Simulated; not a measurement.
# Relaxation around Cl on the N site in Si₃N₄

Cl on the N site in Si₃N₄, a crystal with space group P6₃/m: charge state +2, in a supercell of 126 atoms. The atoms were relaxed with PBEsol.

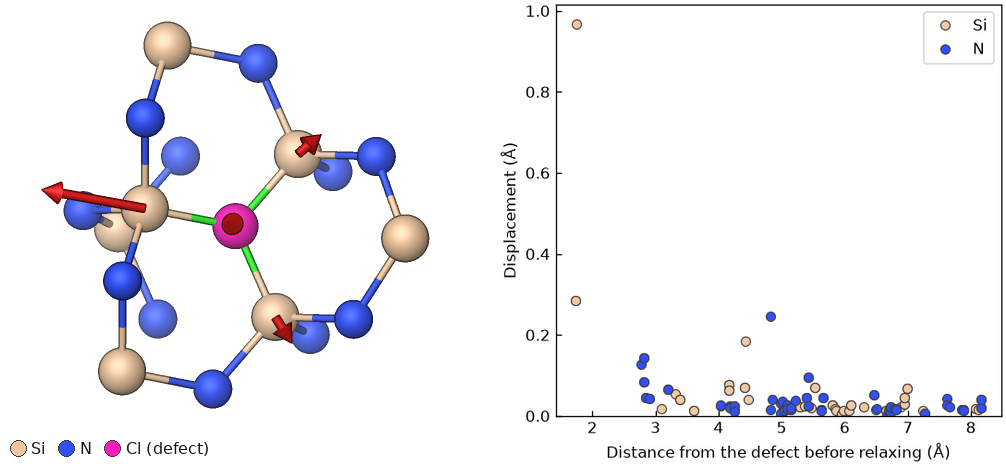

Left: the surroundings of the defect before relaxing, with arrows 2 times as long as the displacements. Right: how far each other atom moves.

The nearest neighbours of the Cl atom are three Si. Their distance from it grows from 1.74 to 2.27 Å on average. They don't all do so alike: afterwards they lie between 2.12 and 2.56 Å away. Cl itself leaves the site's centre by 0.28 Å. The largest displacement of another atom is 0.97 Å; beyond 4.4 Å, half the shortest distance between a defect and its periodic image, no atom moves by more than 0.25 Å.

Measured cost: 3.1 min on 4 threads of Intel Xeon Platinum 8124M at 3.00GHz (Skylake/Cascade Lake), shared host (relaxation of atoms, PBEsol, Si54N71Cl, 126 atoms, charge +2, k-mesh 1×1×1, cutoff 420 eV).
